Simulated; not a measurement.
# Reflection and absorption of SnSe

SnSe in the orthorhombic space group Pnma; a = 11.420 Å, b = 4.190 Å and c = 4.460 Å. The response was computed with LDA, from independent transitions between the bands, on a mesh of 4 × 6 × 6 k-points, with Gaussian lines of 0.17 eV full width. The curves follow from the dielectric function for the field along the crystal's 11.42 Å period.

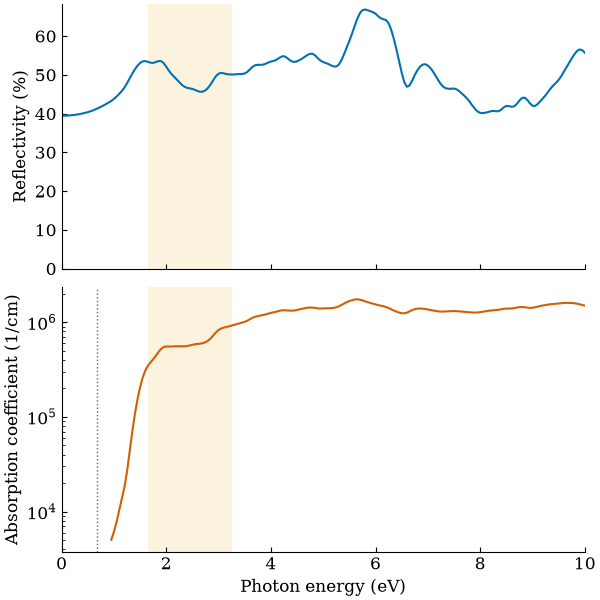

At normal incidence a surface in air reflects 39.5 % of light far below the gap, as long as the ions hold still. In the range shown reflectivity peaks at 5.8 eV with 67 %. The dotted line marks the smallest vertical gap on the mesh, 0.67 eV. The absorption curve is drawn from 0.9 eV on, since nearer the gap the width of the lines shapes it. At 2.0 eV the coefficient is 550000 per cm, so the intensity falls to 1/e within 18.0 nm. Visible light is shaded.

Small bumps, above all near the onset, can be left over from the k-mesh. Local fields are left out. The gap of LDA is as a rule too small: direct transitions that show just above it here may need more energy in the real crystal. Spin–orbit coupling, sizeable for Sn, isn't included.

The run (SCF and optical response, LDA, SnSe, 8 atoms, k-mesh 2×5×5, cutoff 420 eV, dense mesh 4×6×6) took 7.3 min on 4 threads of Arm Neoverse V1, shared host.
